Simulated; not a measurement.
# BNH (doublet): from Hartree-Fock to the top rungs, cc-pVDZ

How much of the correlation energy of BNH (doublet) does each wave-function method recover here?

Method: cc-pVDZ, core rule «outside noble gas», up to 2 orbitals frozen; program: unnamed code, Gaussian basis.

The runs, in order: UHF; CCSD(T) on ROHF; CCSD(T) on UHF; BCCD(T) on ROHF; CISD; CCSDT(Q) on ROHF; CCSDT(Q) on UHF; CCSDTQ on ROHF; CCSDTQ on UHF; CASSCF and MRCISD+Q, 9 electrons in 9 orbitals; CASSCF and NEVPT4(SD), 9 electrons in 9 orbitals; CASSCF and NEVPT2, 9 electrons in 9 orbitals.

7 further runs of the same task are left out: 2 for a known fault of the program, 5 set aside as unsound or not needed.

## (1) The system

The geometry is a PBE0/def2-TZVP stationary point (not a proven minimum).

3 atoms, charge 0, spin multiplicity 2.

Atoms are counted from 1 here; the program's logs count them from 0.

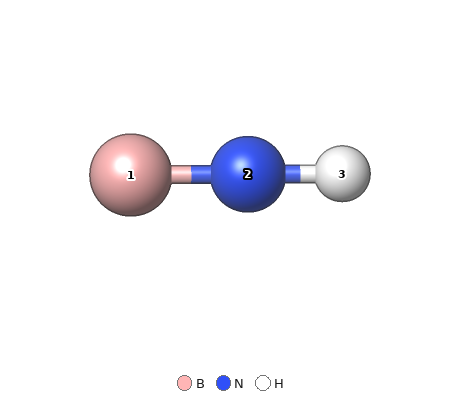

The structure; boron pink, nitrogen blue, hydrogen white; atoms are numbered from 1 in the order of the file.

In the tables R marks a restricted open-shell determinant and U an unrestricted one; 'valence' is the active space of 9 electrons in 9 orbitals; energies count from the table's Hartree-Fock row.

## (2) UHF

Contents of in.yaml:

```yaml
crystal:
  periodic: [false, false, false]
  atoms:
    - {symbol: B, position_ang: [0.000000, 0.000000, 1.153245]}
    - {symbol: N, position_ang: [0.000000, 0.000000, -0.080303]}
    - {symbol: H, position_ang: [0.000000, 0.000000, -1.072942]}
basis:
  gaussian: {orbitals: cc-pVDZ}
magnetization: {spin_polarized: true, initial_magnetization: 1}
hamiltonian: {xc: hf}
output: {orbitals: {seedname: orbitals}}
```

On the command line:

```bash
> dft run in.yaml --threads 1 --pin off --events-out ev --progress --plain --max-ram 4096MiB --backend cpu
```

The program printed:

```text
Functional definition: HF
  name "HF"
  cite "Fock, Z. Phys. 61, 126 (1930) doi:10.1007/BF01340294"
  parent pbe
  exchange = exact_x
  correlation = 0
313 factors; integrals over basis functions are off by at most 1.2e-3 eV
mean field evaluation 1: about -2163.9285 eV, gradient 2.5e1 eV
mean field evaluation 2: about -2163.9291 eV, gradient 2.5e1 eV
mean field evaluation 4: about -2167.3541 eV, gradient 2.8e0 eV
mean field evaluation 8: about -2167.5586 eV, gradient 3.2e-1 eV
mean field evaluation 16: about -2165.0674 eV, gradient 3.3e0 eV
mean field -2167.56510188 eV, -79.6565482655 hartree, gradient 9.5e-6 eV, S^2 0.845734; 0 other end points of the search recorded, 0 dependent functions left out
reference -2167.56510188 eV, -79.6565482655 hartree; 7, 6 occupied and 26, 27 virtual orbitals, 313 factors
Total energy: -2167.56510188 eV, -79.6565482655 hartree
```

Wall time 0.22 s (1 thread of AMD EPYC 7R13, shared host).

From the report: ⟨S²⟩ of the determinant 0.846 (pure doublet: 0.75).

## (3) CCSD(T) on ROHF

Edit in.yaml of step 2 so:

```diff
@@ -8,4 +8,3 @@
   gaussian: {orbitals: cc-pVDZ}
-magnetization: {spin_polarized: true, initial_magnetization: 1}
-hamiltonian: {xc: hf}
-output: {orbitals: {seedname: orbitals}}
+magnetization: {spin_polarized: false, initial_magnetization: 1}
+correlation: {method: ccsd_t, electrons: outside_noble_gas}
```

Launched as before.

The program printed:

```text
Functional definition: HF
  name "HF"
  cite "Fock, Z. Phys. 61, 126 (1930) doi:10.1007/BF01340294"
  parent pbe
  exchange = exact_x
  correlation = 0
313 factors; integrals over basis functions are off by at most 1.2e-3 eV
mean field evaluation 1: about -2163.9854 eV, gradient 3.4e1 eV
mean field evaluation 2: about -2163.9859 eV, gradient 3.4e1 eV
mean field evaluation 4: about -2167.3807 eV, gradient 2.6e0 eV
mean field evaluation 8: about -2167.4283 eV, gradient 1.1e-4 eV
mean field evaluation 16: about -2167.4271 eV, gradient 1.8e-1 eV
mean field evaluation 32: about -2165.2125 eV, gradient 4.7e-1 eV
mean field -2167.42826301 eV, -79.6515195299 hartree, gradient 1.9e-6 eV, S^2 0.750000; 4 other end points of the search recorded, 0 dependent functions left out
mean field evaluation 64: about -2167.5041 eV, gradient 8.7e-1 eV
mean field evaluation 96: about -2165.3109 eV, gradient 1.3e-4 eV
determinant -2167.42826301 eV, -79.6515195299 hartree, with singles and doubles -2173.89564205 eV, -79.8891913261 hartree
determinant -2165.21314028 eV, -79.5701152711 hartree, with singles and doubles -2171.17732084 eV, -79.7892948639 hartree
2 core orbitals not correlated: weight in the atoms' cores, before any rotation towards them, 1.000 or more for the frozen orbitals, at most 0.000 for the correlated occupied ones
reference -2167.42826301 eV, -79.6515195299 hartree; 5, 4 occupied and 26, 27 virtual orbitals, 313 factors
second order -6.09107330 eV of doubles, -0.02928780 eV of singles
cycle   1  -6.46769485 eV  change   -3.2e-4 eV  update   1.1e-3
cycle   2  -6.46797970 eV  change   -2.8e-4 eV  update   7.3e-4
cycle   3  -6.46799994 eV  change   -2.0e-5 eV  update   3.0e-4
cycle   4  -6.46809920 eV  change   -9.9e-5 eV  update   1.4e-4
cycle   5  -6.46835533 eV  change   -2.6e-4 eV  update   4.2e-5
cycle   6  -6.46835422 eV  change    1.1e-6 eV  update   1.5e-5
cycle   7  -6.46833454 eV  change    2.0e-5 eV  update   7.2e-6
cycle   8  -6.46832858 eV  change    6.0e-6 eV  update   1.8e-6
perturbative correction -0.25014993 eV, -0.0091928403 hartree
Total energy: -2174.14674151 eV, -79.8984190610 hartree
```

Run time: 1.1 s. Hardware: 1 thread of AMD EPYC 7R13, shared host.

From the report: correlation -6.7185 eV; T1 0.028; largest double amplitude 0.07.

## (4) CCSD(T) on UHF

Edit in.yaml of step 3 so:

```diff
@@ -8,3 +8,3 @@
   gaussian: {orbitals: cc-pVDZ}
-magnetization: {spin_polarized: false, initial_magnetization: 1}
+magnetization: {spin_polarized: true, initial_magnetization: 1}
 correlation: {method: ccsd_t, electrons: outside_noble_gas}
```

Launched as before.

The program printed:

```text
Functional definition: HF
  name "HF"
  cite "Fock, Z. Phys. 61, 126 (1930) doi:10.1007/BF01340294"
  parent pbe
  exchange = exact_x
  correlation = 0
313 factors; integrals over basis functions are off by at most 1.2e-3 eV
mean field evaluation 1: about -2163.9285 eV, gradient 2.5e1 eV
mean field evaluation 2: about -2163.9291 eV, gradient 2.5e1 eV
mean field evaluation 4: about -2167.3541 eV, gradient 2.8e0 eV
mean field evaluation 8: about -2167.5586 eV, gradient 3.2e-1 eV
mean field evaluation 16: about -2165.7824 eV, gradient 1.9e1 eV
mean field evaluation 32: about -2165.3109 eV, gradient 2.8e-6 eV
mean field evaluation 64: about -2165.3109 eV, gradient 2.7e-2 eV
mean field evaluation 96: about -2167.4184 eV, gradient 1.3e0 eV
mean field -2167.56510188 eV, -79.6565482655 hartree, gradient 2.7e-6 eV, S^2 0.845734; 5 other end points of the search recorded, 0 dependent functions left out
determinant -2167.56510188 eV, -79.6565482655 hartree, with singles and doubles -2173.89587130 eV, -79.8891997509 hartree
determinant -2165.31087503 eV, -79.5737069568 hartree, with singles and doubles -2171.17946568 eV, -79.7893736853 hartree
2 core orbitals not correlated: weight in the atoms' cores, before any rotation towards them, 1.000 or more for the frozen orbitals, at most 0.000 for the correlated occupied ones
reference -2167.56510188 eV, -79.6565482655 hartree; 5, 4 occupied and 26, 27 virtual orbitals, 313 factors
second order -5.92897678 eV of doubles, -0.00000000 eV of singles
cycle   1  -6.33113709 eV  change   -3.7e-4 eV  update   1.5e-3
cycle   2  -6.33160481 eV  change   -4.7e-4 eV  update   9.5e-4
cycle   3  -6.33156051 eV  change    4.4e-5 eV  update   4.0e-4
cycle   4  -6.33179958 eV  change   -2.4e-4 eV  update   2.0e-4
cycle   5  -6.33229036 eV  change   -4.9e-4 eV  update   6.2e-5
cycle   6  -6.33235761 eV  change   -6.7e-5 eV  update   2.2e-5
cycle   7  -6.33237126 eV  change   -1.4e-5 eV  update   1.1e-5
cycle   8  -6.33237320 eV  change   -1.9e-6 eV  update   2.7e-6
perturbative correction -0.24169066 eV, -0.0088819679 hartree
Total energy: -2174.13916574 eV, -79.8981406564 hartree
```

Wall time 1.2 s (1 thread of AMD EPYC 7R13, shared host).

From the report: ⟨S²⟩ of the determinant 0.846 (pure doublet: 0.75); correlation -6.5741 eV; T1 0.030; largest double amplitude 0.07.

## (5) BCCD(T) on ROHF

Edit in.yaml of step 4 so:

```diff
@@ -8,3 +8,3 @@
   gaussian: {orbitals: cc-pVDZ}
-magnetization: {spin_polarized: true, initial_magnetization: 1}
-correlation: {method: ccsd_t, electrons: outside_noble_gas}
+magnetization: {spin_polarized: false, initial_magnetization: 1}
+correlation: {method: bccd_t, electrons: outside_noble_gas}
```

Launched as before.

The program printed:

```text
Functional definition: HF
  name "HF"
  cite "Fock, Z. Phys. 61, 126 (1930) doi:10.1007/BF01340294"
  parent pbe
  exchange = exact_x
  correlation = 0
313 factors; integrals over basis functions are off by at most 1.2e-3 eV
mean field evaluation 1: about -2163.9854 eV, gradient 3.4e1 eV
mean field evaluation 2: about -2163.9859 eV, gradient 3.4e1 eV
mean field evaluation 4: about -2167.3807 eV, gradient 2.6e0 eV
mean field evaluation 8: about -2167.4283 eV, gradient 1.1e-4 eV
mean field evaluation 16: about -2167.4271 eV, gradient 1.8e-1 eV
mean field evaluation 32: about -2165.2125 eV, gradient 4.7e-1 eV
mean field -2167.42826301 eV, -79.6515195299 hartree, gradient 1.9e-6 eV, S^2 0.750000; 4 other end points of the search recorded, 0 dependent functions left out
mean field evaluation 64: about -2167.5041 eV, gradient 8.7e-1 eV
mean field evaluation 96: about -2165.3109 eV, gradient 1.3e-4 eV
determinant -2167.42826301 eV, -79.6515195299 hartree, with singles and doubles -2173.89564205 eV, -79.8891913261 hartree
determinant -2165.21314028 eV, -79.5701152711 hartree, with singles and doubles -2171.17732084 eV, -79.7892948639 hartree
2 core orbitals not correlated: weight in the atoms' cores, before any rotation towards them, 1.000 or more for the frozen orbitals, at most 0.000 for the correlated occupied ones
reference -2167.42826301 eV, -79.6515195299 hartree; 5, 4 occupied and 26, 27 virtual orbitals, 313 factors
second order -6.09107330 eV of doubles, -0.02928780 eV of singles
cycle   1  -6.44037586 eV  change    2.7e-2 eV  update   1.7e-2
cycle   2  -6.44652236 eV  change   -6.1e-3 eV  update   6.7e-3
cycle   3  -6.44915710 eV  change   -2.6e-3 eV  update   3.0e-3
cycle   4  -6.44637832 eV  change    2.8e-3 eV  update   1.5e-3
cycle   5  -6.44704781 eV  change   -6.7e-4 eV  update   7.1e-4
cycle   6  -6.44682637 eV  change    2.2e-4 eV  update   2.2e-4
cycle   7  -6.44680265 eV  change    2.4e-5 eV  update   8.8e-5
cycle   8  -6.44676971 eV  change    3.3e-5 eV  update   4.6e-5
cycle   9  -6.44673664 eV  change    3.3e-5 eV  update   2.0e-5
cycle  10  -6.44672412 eV  change    1.3e-5 eV  update   6.6e-6
cycle  11  -6.44672070 eV  change    3.4e-6 eV  update   1.9e-6
perturbative correction -0.26850756 eV, -0.0098674709 hartree
Total energy: -2174.14349127 eV, -79.8982996169 hartree
```

It took 1.4 s on 1 thread of AMD EPYC 7R13, shared host.

From the report: correlation -6.7152 eV; largest double amplitude 0.07.

## (6) CISD

Edit in.yaml of step 5 so:

```diff
@@ -9,2 +9,2 @@
 magnetization: {spin_polarized: false, initial_magnetization: 1}
-correlation: {method: bccd_t, electrons: outside_noble_gas}
+correlation: {active_space: {ras: {orbitals: [4, 1, 26], electrons: 9, max_holes: 2, max_particles: 2}, fixed_orbitals: true}}
```

The command is unchanged.

The program printed:

```text
Functional definition: HF
  name "HF"
  cite "Fock, Z. Phys. 61, 126 (1930) doi:10.1007/BF01340294"
  parent pbe
  exchange = exact_x
  correlation = 0
313 factors; integrals over basis functions are off by at most 1.2e-3 eV
mean field evaluation 1: about -2163.9854 eV, gradient 3.4e1 eV
mean field evaluation 2: about -2163.9859 eV, gradient 3.4e1 eV
mean field evaluation 4: about -2167.3807 eV, gradient 2.6e0 eV
mean field evaluation 8: about -2167.4283 eV, gradient 1.1e-4 eV
mean field evaluation 16: about -2165.2131 eV, gradient 1.8e-4 eV
mean field -2167.42826301 eV, -79.6515195299 hartree, gradient 1.9e-6 eV, S^2 0.750000; 4 other end points of the search recorded, 0 dependent functions left out
reference -2167.42826301 eV, -79.6515195299 hartree; 7, 6 occupied and 26, 27 virtual orbitals, 313 factors
state -2173.50081000 eV, -79.8746815157 hartree
Total energy: -2173.50081000 eV, -79.8746815157 hartree
```

It took 1.3 s on 1 thread of AMD EPYC 7R13, shared host.

From the report: 7,699 determinants.

## (7) CCSDT(Q) on ROHF

Edit in.yaml of step 6 so:

```diff
@@ -9,2 +9,2 @@
 magnetization: {spin_polarized: false, initial_magnetization: 1}
-correlation: {active_space: {ras: {orbitals: [4, 1, 26], electrons: 9, max_holes: 2, max_particles: 2}, fixed_orbitals: true}}
+correlation: {method: ccsdt_q, electrons: outside_noble_gas}
```

The command is unchanged.

The program printed:

```text
Functional definition: HF
  name "HF"
  cite "Fock, Z. Phys. 61, 126 (1930) doi:10.1007/BF01340294"
  parent pbe
  exchange = exact_x
  correlation = 0
575 factors; integrals over basis functions are off by at most 1.9e-7 eV
mean field evaluation 1: about -2163.9854 eV, gradient 3.4e1 eV
mean field evaluation 2: about -2163.9859 eV, gradient 3.4e1 eV
mean field evaluation 4: about -2167.3807 eV, gradient 2.6e0 eV
mean field evaluation 8: about -2167.4283 eV, gradient 1.1e-4 eV
mean field evaluation 16: about -2167.4271 eV, gradient 1.8e-1 eV
mean field evaluation 32: about -2165.2126 eV, gradient 4.7e-1 eV
mean field -2167.42828808 eV, -79.6515204514 hartree, gradient 1.9e-6 eV, S^2 0.750000; 4 other end points of the search recorded, 0 dependent functions left out
mean field evaluation 64: about -2167.5041 eV, gradient 8.7e-1 eV
mean field evaluation 96: about -2165.3109 eV, gradient 1.3e-4 eV
determinant -2167.42828808 eV, -79.6515204514 hartree, with singles and doubles -2173.89565705 eV, -79.8891918772 hartree
determinant -2165.21315867 eV, -79.5701159468 hartree, with singles and doubles -2171.17733610 eV, -79.7892954247 hartree
2 core orbitals not correlated: weight in the atoms' cores, before any rotation towards them, 1.000 or more for the frozen orbitals, at most 0.000 for the correlated occupied ones
reference -2167.42828808 eV, -79.6515204514 hartree; 5, 4 occupied and 26, 27 virtual orbitals, 575 factors
second order -6.09107572 eV of doubles, -0.02928792 eV of singles
cycle   1  -6.17142798 eV  change   -5.0e-2 eV  update   9.1e-2
cycle   2  -6.49753513 eV  change   -3.3e-1 eV  update   4.6e-2
cycle   3  -6.75833506 eV  change   -2.6e-1 eV  update   2.5e-2
cycle   4  -6.73607655 eV  change    2.2e-2 eV  update   8.5e-3
cycle   5  -6.72726452 eV  change    8.8e-3 eV  update   5.4e-3
cycle   6  -6.73308607 eV  change   -5.8e-3 eV  update   2.8e-3
cycle   7  -6.73813684 eV  change   -5.1e-3 eV  update   1.8e-3
cycle   8  -6.73722480 eV  change    9.1e-4 eV  update   7.7e-4
cycle   9  -6.73735144 eV  change   -1.3e-4 eV  update   3.3e-4
cycle  10  -6.73755156 eV  change   -2.0e-4 eV  update   1.2e-4
cycle  11  -6.73779920 eV  change   -2.5e-4 eV  update   5.0e-5
cycle  12  -6.73777490 eV  change    2.4e-5 eV  update   2.0e-5
cycle  13  -6.73779572 eV  change   -2.1e-5 eV  update   1.0e-5
cycle  14  -6.73778794 eV  change    7.8e-6 eV  update   2.7e-6
cycle  15  -6.73778697 eV  change    9.7e-7 eV  update   1.1e-6
perturbative correction -0.02088898 eV, -0.0007676559 hartree
Total energy: -2174.18696404 eV, -79.8998972115 hartree
```

It took 8 s on 1 thread of AMD EPYC 7R13, shared host.

From the report: correlation -6.7587 eV; T1 0.027; largest double amplitude 0.08.

## (8) CCSDT(Q) on UHF

Edit in.yaml of step 7 so:

```diff
@@ -8,3 +8,3 @@
   gaussian: {orbitals: cc-pVDZ}
-magnetization: {spin_polarized: false, initial_magnetization: 1}
+magnetization: {spin_polarized: true, initial_magnetization: 1}
 correlation: {method: ccsdt_q, electrons: outside_noble_gas}
```

Same command.

The program printed:

```text
Functional definition: HF
  name "HF"
  cite "Fock, Z. Phys. 61, 126 (1930) doi:10.1007/BF01340294"
  parent pbe
  exchange = exact_x
  correlation = 0
575 factors; integrals over basis functions are off by at most 1.9e-7 eV
mean field evaluation 1: about -2163.9285 eV, gradient 2.5e1 eV
mean field evaluation 2: about -2163.9291 eV, gradient 2.5e1 eV
mean field evaluation 4: about -2167.3542 eV, gradient 2.8e0 eV
mean field evaluation 8: about -2167.5586 eV, gradient 3.2e-1 eV
mean field evaluation 16: about -2165.7824 eV, gradient 1.9e1 eV
mean field evaluation 32: about -2165.3109 eV, gradient 2.8e-6 eV
mean field evaluation 64: about -2165.3109 eV, gradient 2.7e-2 eV
mean field evaluation 96: about -2167.4184 eV, gradient 1.3e0 eV
mean field -2167.56512749 eV, -79.6565492068 hartree, gradient 2.7e-6 eV, S^2 0.845735; 5 other end points of the search recorded, 0 dependent functions left out
determinant -2167.56512749 eV, -79.6565492068 hartree, with singles and doubles -2173.89588583 eV, -79.8892002845 hartree
determinant -2165.31089320 eV, -79.5737076245 hartree, with singles and doubles -2171.17948075 eV, -79.7893742394 hartree
2 core orbitals not correlated: weight in the atoms' cores, before any rotation towards them, 1.000 or more for the frozen orbitals, at most 0.000 for the correlated occupied ones
reference -2167.56512749 eV, -79.6565492068 hartree; 5, 4 occupied and 26, 27 virtual orbitals, 575 factors
second order -5.92897776 eV of doubles, -0.00000000 eV of singles
cycle   1  -6.00646591 eV  change   -7.7e-2 eV  update   8.6e-2
cycle   2  -6.32570392 eV  change   -3.2e-1 eV  update   4.4e-2
cycle   3  -6.59563995 eV  change   -2.7e-1 eV  update   2.8e-2
cycle   4  -6.58725637 eV  change    8.4e-3 eV  update   1.4e-2
cycle   5  -6.58549221 eV  change    1.8e-3 eV  update   8.8e-3
cycle   6  -6.59656169 eV  change   -1.1e-2 eV  update   3.4e-3
cycle   7  -6.60030632 eV  change   -3.7e-3 eV  update   2.0e-3
cycle   8  -6.59904680 eV  change    1.3e-3 eV  update   1.1e-3
cycle   9  -6.59982051 eV  change   -7.7e-4 eV  update   4.5e-4
cycle  10  -6.60007762 eV  change   -2.6e-4 eV  update   1.5e-4
cycle  11  -6.60035391 eV  change   -2.8e-4 eV  update   6.1e-5
cycle  12  -6.60036364 eV  change   -9.7e-6 eV  update   2.0e-5
cycle  13  -6.60038416 eV  change   -2.1e-5 eV  update   9.5e-6
cycle  14  -6.60037944 eV  change    4.7e-6 eV  update   3.2e-6
cycle  15  -6.60038126 eV  change   -1.8e-6 eV  update   1.4e-6
cycle  16  -6.60038212 eV  change   -8.7e-7 eV  update   6.4e-7
cycle  17  -6.60038293 eV  change   -8.1e-7 eV  update   3.5e-7
cycle  18  -6.60038320 eV  change   -2.7e-7 eV  update   1.5e-7
perturbative correction -0.02474500 eV, -0.0009093619 hartree
Total energy: -2174.19025569 eV, -79.9000181774 hartree
```

Run time: 8 s. Hardware: 1 thread of AMD EPYC 7R13, shared host.

From the report: ⟨S²⟩ of the determinant 0.846 (pure doublet: 0.75); correlation -6.6251 eV; T1 0.032; largest double amplitude 0.08.

## (9) CCSDTQ on ROHF

Edit in.yaml of step 8 so:

```diff
@@ -8,3 +8,3 @@
   gaussian: {orbitals: cc-pVDZ}
-magnetization: {spin_polarized: true, initial_magnetization: 1}
-correlation: {method: ccsdt_q, electrons: outside_noble_gas}
+magnetization: {spin_polarized: false, initial_magnetization: 1}
+correlation: {method: ccsdtq, electrons: outside_noble_gas}
```

On the command line:

```bash
> dft run in.yaml --threads 2 --pin off --events-out ev --progress --plain --max-ram 24576MiB --backend cuda --devices 0, --max-vram 18GiB
```

The program printed:

```text
Functional definition: HF
  name "HF"
  cite "Fock, Z. Phys. 61, 126 (1930) doi:10.1007/BF01340294"
  parent pbe
  exchange = exact_x
  correlation = 0
575 factors; integrals over basis functions are off by at most 1.9e-7 eV
mean field evaluation 1: about -2163.9854 eV, gradient 3.4e1 eV
mean field evaluation 2: about -2163.9859 eV, gradient 3.4e1 eV
mean field evaluation 4: about -2167.3807 eV, gradient 2.6e0 eV
mean field evaluation 8: about -2167.4283 eV, gradient 1.1e-4 eV
mean field evaluation 16: about -2167.4271 eV, gradient 1.8e-1 eV
mean field evaluation 32: about -2165.2126 eV, gradient 4.7e-1 eV
mean field -2167.42828808 eV, -79.6515204514 hartree, gradient 1.9e-6 eV, S^2 0.750000; 4 other end points of the search recorded, 0 dependent functions left out
mean field evaluation 64: about -2167.5041 eV, gradient 8.7e-1 eV
mean field evaluation 96: about -2165.3109 eV, gradient 1.3e-4 eV
determinant -2167.42828808 eV, -79.6515204514 hartree, with singles and doubles -2173.89565709 eV, -79.8891918785 hartree
determinant -2165.21315867 eV, -79.5701159468 hartree, with singles and doubles -2171.17733533 eV, -79.7892953966 hartree
2 core orbitals not correlated: weight in the atoms' cores, before any rotation towards them, 1.000 or more for the frozen orbitals, at most 0.000 for the correlated occupied ones
reference -2167.42828808 eV, -79.6515204514 hartree; 5, 4 occupied and 26, 27 virtual orbitals, 575 factors
second order -6.09107572 eV of doubles, -0.02928792 eV of singles
cycle   1  -6.17142999 eV  change   -5.0e-2 eV  update   9.1e-2
cycle   2  -6.51640910 eV  change   -3.4e-1 eV  update   5.0e-2
cycle   3  -6.76921930 eV  change   -2.5e-1 eV  update   2.6e-2
cycle   4  -6.74668237 eV  change    2.3e-2 eV  update   9.6e-3
cycle   5  -6.74930582 eV  change   -2.6e-3 eV  update   5.8e-3
cycle   6  -6.75359813 eV  change   -4.3e-3 eV  update   3.4e-3
cycle   7  -6.75618456 eV  change   -2.6e-3 eV  update   2.2e-3
cycle   8  -6.75601906 eV  change    1.7e-4 eV  update   9.2e-4
cycle   9  -6.75668629 eV  change   -6.7e-4 eV  update   4.7e-4
cycle  10  -6.75686068 eV  change   -1.7e-4 eV  update   1.9e-4
cycle  11  -6.75693998 eV  change   -7.9e-5 eV  update   8.1e-5
cycle  12  -6.75697642 eV  change   -3.6e-5 eV  update   3.5e-5
cycle  13  -6.75699756 eV  change   -2.1e-5 eV  update   1.4e-5
cycle  14  -6.75702561 eV  change   -2.8e-5 eV  update   7.9e-6
cycle  15  -6.75702872 eV  change   -3.1e-6 eV  update   2.6e-6
cycle  16  -6.75703140 eV  change   -2.7e-6 eV  update   1.2e-6
cycle  17  -6.75703196 eV  change   -5.6e-7 eV  update   7.4e-7
Total energy: -2174.18532004 eV, -79.8998367957 hartree
```

Wall time 30 s (1 × H100 (card shared with other runs) with 2 threads of AMD EPYC 7R13, shared host); peak host memory 0.83 GiB.

From the report: correlation -6.7570 eV; T1 0.026; largest double amplitude 0.08.

(Continued in part 2 of 2.)
